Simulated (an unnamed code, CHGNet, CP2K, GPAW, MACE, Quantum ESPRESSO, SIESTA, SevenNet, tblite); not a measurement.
**tblite runs on generalised stacking fault on (110) of BePd (80 atoms)**

How near does tblite come to plane waves for generalised stacking fault on (110) of BePd (80 atoms)?

Main program and level: tblite 0.8.0; the method is named at each step.

### Step 1. The structure

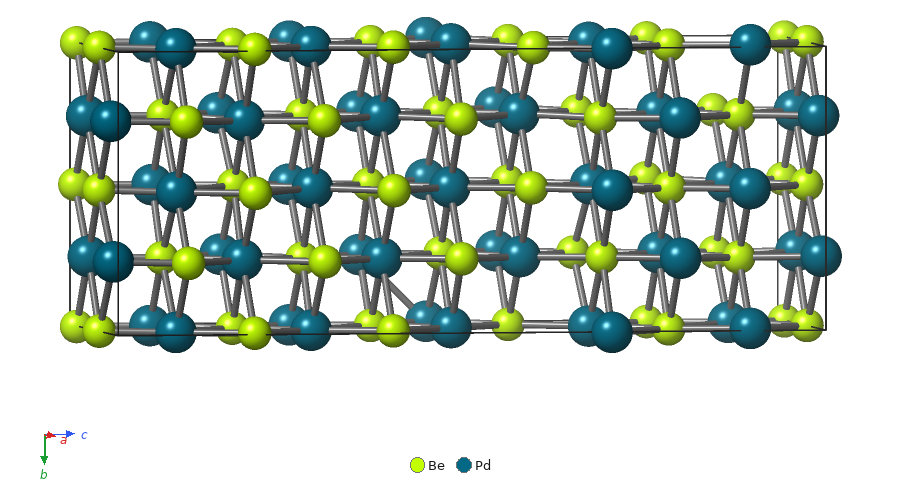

The cell as given, from the side, with the c axis across the page (beryllium green, palladium blue). Some periodic images of atoms are drawn too.

The cell holds 80 atoms: 40 Be and 40 Pd. Its edges and angles: a = 5.626 Å, b = 7.956 Å, c = 20.002 Å, α = 90.0°, β = 83.9°, γ = 90.0°. It derives from BePd (CsCl-type). CsCl-type BePd (a = 2.813 Å), cell with z along [110], 2 x 2 x 5 periods; the third cell vector is tilted by 0.750 of [001] and lengthened by 0 Å, so the cell holds one fault; displaced by a Gaussian of 0.01 Å. Then every atom was moved at random, 0.03 Å r.m.s. a Cartesian component. The structure's axis is c.

The yardstick, on the same geometry:

| Property | Result |
| --- | --- |
| method | Kohn-Sham DFT, PBE, PAW, plane waves (unnamed code); cutoff 420 eV, Γ point, fermi-dirac smearing of 0.05 eV; PAW set soft_2 |
| r.m.s. force component | 0.3659 eV/Å |
| longest force | 1.65 eV/Å |
| pressure | 7.571 GPa |
| SCF cycles | 9 |
| time | 20 s on 4 threads of Arm Neoverse V1, shared host |
| CPU time | 76 s |

### Step 2. GFN1-xTB

Method: GFN1-xTB tight binding, diagonalisation.

Contents of run.py:

```python
import numpy as np
from ase.io import read
from tblite.ase import TBLite

atoms = read("structure.xyz")
atoms.calc = TBLite(method="GFN1-xTB", electronic_temperature=580, accuracy=1.0, max_iterations=250, mixer_damping=0.1, verbosity=1)
energy = atoms.get_potential_energy()
forces = atoms.get_forces()
print(f"energy {energy:.6f} eV")
print("forces (eV/A)")
for i, (a, f) in enumerate(zip(atoms, forces)):
    print(f"{i:4d} {a.symbol:2s} {f[0]:10.5f} {f[1]:10.5f} {f[2]:10.5f}")
stress = -atoms.get_stress(voigt=False) * 160.21766
print("stress (GPa, compression positive)")
for row in stress:
    print(" ".join(f"{x:10.4f}" for x in row))
print("charges (e)")
print(np.array2string(atoms.get_charges(), precision=4, suppress_small=True, max_line_width=110, threshold=100000))
```

Contents of structure.xyz:

```xyz
80
Lattice="5.62600 0.00000 0.00000 0.00000 7.95637 0.00000 2.10975 0.00000 19.89091" Properties=species:S:1:pos:R:3 pbc="T T T"
Be 5.58505 7.94690 19.87559
Pd 1.38902 7.93656 1.96065
Be 0.67628 0.01878 0.02526
Pd 4.27701 0.00947 1.99824
Be 5.54807 3.99211 19.87122
Pd 1.43739 3.98200 2.01037
Be 2.77636 3.98781 19.86744
Pd 4.20584 4.03730 2.03265
Be 5.59144 1.99132 1.97616
Pd 1.37122 1.99776 3.92249
Be 2.80173 1.95743 1.99207
Pd 4.20538 2.05624 3.98455
Be 5.66657 7.93513 3.92627
Pd 1.38495 0.01520 5.98259
Be 2.74403 0.00501 4.00106
Pd 4.19636 0.00676 5.91615
Be 5.56964 5.95773 2.04121
Pd 1.46538 5.95749 3.96844
Be 2.78953 5.95964 1.95448
Pd 4.18855 5.96338 3.93462
Be 5.63345 4.01558 3.95610
Pd 1.40130 4.02576 5.96329
Be 2.79331 3.94938 4.02751
Pd 4.20848 3.96848 5.95514
Be 5.67989 2.00516 5.93326
Pd 1.39158 2.00453 7.93130
Be 2.83259 1.99952 5.98279
Pd 4.20411 1.97827 7.91996
Be 5.65745 7.92733 7.92772
Pd 1.41861 7.92446 9.91641
Be 2.79476 7.93743 7.97427
Pd 4.19288 7.94634 9.95281
Be 5.56999 5.96600 5.97921
Pd 1.36412 6.03029 8.00927
Be 2.84748 6.02369 5.99214
Pd 4.24347 5.96791 7.94363
Be 5.63492 3.99609 7.95716
Pd 1.36049 3.94556 9.91741
Be 2.82233 3.97429 7.91221
Pd 4.19580 4.00540 9.91721
Be 5.63016 2.01567 9.88916
Pd 1.39599 1.94883 11.91286
Be 2.81275 1.98376 9.95003
Pd 4.24184 1.97000 11.90431
Be 5.60472 0.04201 11.98268
Pd 7.05038 0.01647 13.88962
Be 2.83178 0.00406 11.93236
Pd 4.23499 7.95613 13.91270
Be 5.58362 5.94007 9.91880
Pd 1.40134 5.97484 11.93892
Be 2.83761 5.93227 9.97430
Pd 4.16854 5.98367 11.95006
Be 5.62999 3.97421 11.91963
Pd 7.03884 3.98909 13.90335
Be 2.81557 3.94819 11.92639
Pd 4.24082 3.97230 13.96819
[... 20 atom lines left out ...]
Be 5.64837 6.00173 17.89207
Pd 4.95892 5.92057 0.02486
Be 2.81308 6.01732 17.91534
Pd 2.10692 5.92941 0.00676
```

Command:

```bash
> OMP_NUM_THREADS=1 python run.py > output.txt
```

The log of the run:

```text
------------------------------------------------------------
  cycle        total energy    energy error   density error
------------------------------------------------------------
      1     -207.7075579292  -2.0730801E+02   1.2822567E+00
      2     -206.8439145187   8.6364341E-01   1.1460996E+00
      3      1728.734291359   1.9355782E+03   2.3177078E+00
      4      728.7849618173  -9.9994933E+02   1.7507682E+00
      5      710.0431279708  -1.8741834E+01   1.7281447E+00
      6      91.99034228661  -6.1805279E+02   1.0921594E+00
      7     -58.27397611246  -1.5026432E+02   8.6897757E-01
      8     -97.32324279082  -3.9049267E+01   6.3250168E-01
      9     -191.8049346749  -9.4481692E+01   4.2228912E-01
     10     -197.1731268352  -5.3681922E+00   3.6609475E-01
     11     -159.3741691150   3.7798958E+01   4.6939733E-01
     12     -197.5727423906  -3.8198573E+01   3.4959121E-01
     13     -204.5264514165  -6.9537090E+00   2.9753370E-01
     14     -207.0312277646  -2.5047763E+00   2.8316587E-01
     15     -205.8406840503   1.1905437E+00   2.5693469E-01
     16     -207.1040017686  -1.2633177E+00   2.4790004E-01
     17     -204.5245305381   2.5794712E+00   2.4092361E-01
     18     -207.3054129390  -2.7808824E+00   2.0831063E-01
     19     -206.9087178791   3.9669506E-01   1.8469999E-01
     20     -207.3906952411  -4.8197736E-01   1.6955561E-01
     21     -207.7879971138  -3.9730187E-01   1.5301948E-01
     22     -207.9039844392  -1.1598733E-01   1.4541582E-01
     23     -208.4441264363  -5.4014200E-01   1.0652061E-01
     24     -208.8216930687  -3.7756663E-01   4.9584493E-02
[...]
42     -208.9717927284  -1.7145161E-04   1.0355894E-03
     43     -208.9718355575  -4.2829081E-05   6.1522299E-04
     44     -208.9718398822  -4.3247545E-06   4.0592784E-04
     45     -208.9718479816  -8.0993883E-06   2.5653363E-04
     46     -208.9718507023  -2.7206906E-06   1.9993757E-04
     47     -208.9718520401  -1.3378106E-06   9.4911165E-05
     48     -208.9718522199  -1.7981250E-07   6.1128683E-05
     49     -208.9718523033  -8.3365478E-08   1.4474646E-05
------------------------------------------------------------
energy -5686.413741 eV
forces (eV/A)
   0 Be   -0.31350   -0.07125   -1.14645
   1 Pd    0.69697   -0.14439    1.40361
   2 Be   -0.93190   -0.07632   -2.25563
   3 Pd   -0.52722    0.18371    0.48247
   4 Be   -0.05328   -0.20626   -0.98050
   5 Pd   -0.28886   -0.28441   -0.06516
   6 Be   -0.24305   -0.23196   -1.05241
   7 Pd    0.01210   -0.39838   -0.07185
   8 Be    0.54676    0.13831    1.49693
   9 Pd    0.12619   -0.23980    0.16839
  10 Be    0.56079    0.04438    1.19488
  11 Pd    0.02172   -0.31159    0.03639
  12 Be   -0.14366    0.04970    0.35898
  13 Pd    0.09305    0.00800   -0.11729
  14 Be    0.29457    0.12896    0.01995
  15 Pd    0.14278    0.08538    0.00965
  16 Be    0.85665    0.09129    1.65200
  17 Pd   -0.40536    0.10348    0.31980
  18 Be    0.86512    0.26594    2.23273
  19 Pd    0.14852    0.29779    0.39588
  20 Be    0.04216   -0.02860    0.22590
  21 Pd    0.00751    0.15937    0.13690
  22 Be    0.00132    0.08423    0.09020
  23 Pd    0.12332    0.05235    0.15858
[...]
72 Be    0.10926   -0.16761   -0.35370
  73 Pd   -0.27233    0.13419   -0.68259
  74 Be   -0.04086   -0.16492   -0.09992
  75 Pd    0.03206    0.18873   -0.29794
  76 Be   -0.16378   -0.09515   -0.04104
  77 Pd   -0.43142    0.24011   -1.03707
  78 Be   -0.12881   -0.42620   -0.21612
  79 Pd   -0.18679    0.13687   -1.60244
stress (GPa, compression positive)
   38.2895    -0.0231     1.2001
   -0.0231    11.6784     0.2046
    1.2001     0.2046    16.6749
charges (e)
[ 0.3968 -0.4016  0.4181 -0.4037  0.4013 -0.3896  0.4064 -0.389   0.4025 -0.4124  0.4022 -0.4033  0.3983
 -0.4078  0.398  -0.407   0.4084 -0.4053  0.4159 -0.3961  0.4022 -0.411   0.4164 -0.3968  0.4053 -0.3949
  0.3978 -0.3963  0.3982 -0.3767  0.3964 -0.3866  0.3956 -0.3916  0.3944 -0.4057  0.393  -0.4024  0.3911
 -0.4033  0.3975 -0.3979  0.3929 -0.4024  0.4049 -0.3936  0.3988 -0.3986  0.3992 -0.3956  0.3973 -0.398
  0.3917 -0.3956  0.3811 -0.3971  0.3957 -0.4055  0.3942 -0.4062  0.3876 -0.4187  0.4013 -0.4131  0.3937
 -0.3912  0.3998 -0.3935  0.4073 -0.4078  0.4103 -0.4036  0.3925 -0.4045  0.4029 -0.3971  0.3951 -0.3965
  0.411  -0.3951]
```

Banners, paths, timers and routine set-up lines are dropped from the logs unmarked, and long logs keep their key lines alone; longer cuts are marked.

Numbers from this run, and their distance from the reference:

```
r.m.s. force component                  : 0.4104 eV/Å
r.m.s. difference of force components   : 211.6 meV/Å
longest difference of force vectors     : 1146 meV/Å
force difference over r.m.s. force      : 57.85 %
slope of forces against the reference's : 0.9618
correlation of force components         : 0.8575
pressure                                : 22.21 GPa
pressure difference                     : 14.64 GPa
```

Length of the force difference by element (eV/Å):

| element | atoms | mean | most |
| --- | --- | --- | --- |
| Be | 40 | 0.20 | 0.86 |
| Pd | 40 | 0.34 | 1.1 |

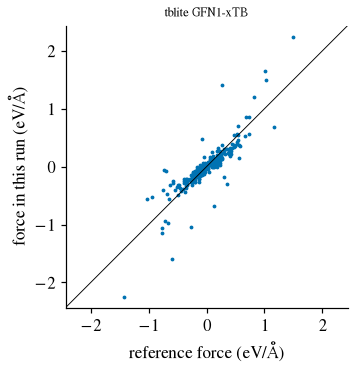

Force components against those of the reference; the line marks equality.

The surroundings of Be3, which bears the longest force, nearest first, numbered as they follow in the input and with coordinates relative to it.

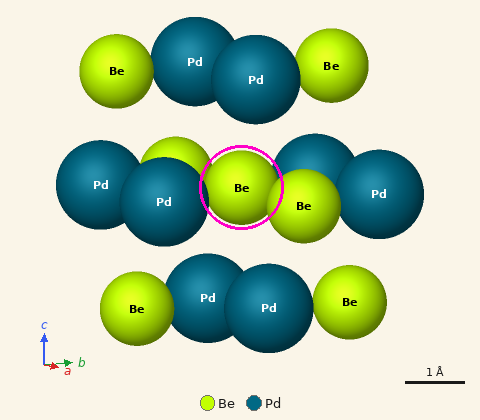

The atoms of the table, within 2.9 Å (arrows a, b, c point along x, y, z); some may hide others; the central atom is ringed.

| atom | x | y | z | distance (Å) | bonds | Mulliken charge (e) | Fx | Fy | Fz (eV/Å) |
| --- | --- | --- | --- | --- | --- | --- | --- | --- | --- |
| Be3 | 0.00 | 0.00 | 0.00 | 0.00 | 13 | 0.42 | -0.93 | -0.08 | -2.26 |
| Pd2 | 0.71 | -0.04 | 1.94 | 2.06 | 13 | -0.40 | 0.70 | -0.14 | 1.40 |
| Pd64 | 1.33 | -0.06 | -1.95 | 2.36 | 14 | -0.41 | 0.69 | 0.33 | -0.34 |
| Pd74 | -1.40 | 1.96 | -0.06 | 2.41 | 13 | -0.40 | -0.27 | 0.13 | -0.68 |
| Pd76 | 1.40 | 1.97 | -0.06 | 2.42 | 13 | -0.40 | 0.03 | 0.19 | -0.30 |
| Pd62 | -1.35 | -0.06 | -2.04 | 2.45 | 14 | -0.42 | -0.56 | 0.35 | -0.22 |
| Pd78 | -1.34 | -2.05 | 0.00 | 2.45 | 13 | -0.40 | -0.43 | 0.24 | -1.04 |
| Pd80 | 1.43 | -2.05 | -0.02 | 2.50 | 13 | -0.40 | -0.19 | 0.14 | -1.60 |
| Be1 | 2.80 | -0.03 | -0.04 | 2.80 | 13 | 0.40 | -0.31 | -0.07 | -1.15 |
| Be79 | 0.03 | -1.96 | -2.00 | 2.80 | 14 | 0.41 | -0.13 | -0.43 | -0.22 |
| Be1 | -2.83 | -0.03 | -0.04 | 2.83 | 13 | 0.40 | -0.31 | -0.07 | -1.15 |
| Pd4 | -2.03 | -0.01 | 1.97 | 2.83 | 13 | -0.40 | -0.53 | 0.18 | 0.48 |
| Be9 | -0.71 | 1.97 | 1.95 | 2.86 | 13 | 0.40 | 0.55 | 0.14 | 1.50 |
| Be75 | 0.01 | 2.01 | -2.06 | 2.88 | 14 | 0.40 | -0.04 | -0.16 | -0.10 |
| Be17 | -0.73 | -2.02 | 2.02 | 2.94 | 13 | 0.41 | 0.86 | 0.09 | 1.65 |

Atoms are counted from 1 here, from 0 in the log.

Forces lie 58 % from the reference's.

### Step 3. Outcome

```
force difference from the reference : tblite GFN1-xTB, 58 %
```

What this shows: Tight binding differs by 58 % (tblite GFN1-xTB); it is another model, with fitted parameters of its own, and the xTB methods hold dispersion. Its pressure misses by +14.6 GPa. Periodic xTB results under one method name differ between programs and library versions. The cell is under 6 Å thick along one periodic direction, so every atom has periodic images of itself close by, which move with it and show among its neighbours and in g(r). The reference's stress is far from hydrostatic: its diagonal is 16.7, 0.6, 5.4 GPa, compression counted positive. The host structure and its lattice constant were typed by rule, without a check against the phase diagram. The reference's pressure of 7.6 GPa says that the cell would expand at this level of theory. The electronic-structure runs sample only Γ, in a cell whose shortest periodic width is 6 Å, which is coarse for a cell with partly filled levels.

[Also dropped from logs without a mark: logging warnings of Python, and SIESTA's first energy breakdown and zero terms.]

[Logs are printed without paths, hosts, clocks, repeated set-up lines and the standing remarks that a program may print on its own settings, such as how far it seeks lower states.]

[Hosts, paths, dates, database ids (printed as entryN), source tags and the programs' standing remarks are cut or masked in the printed files.]

[This study's Quantum ESPRESSO runs used version 7.5.]
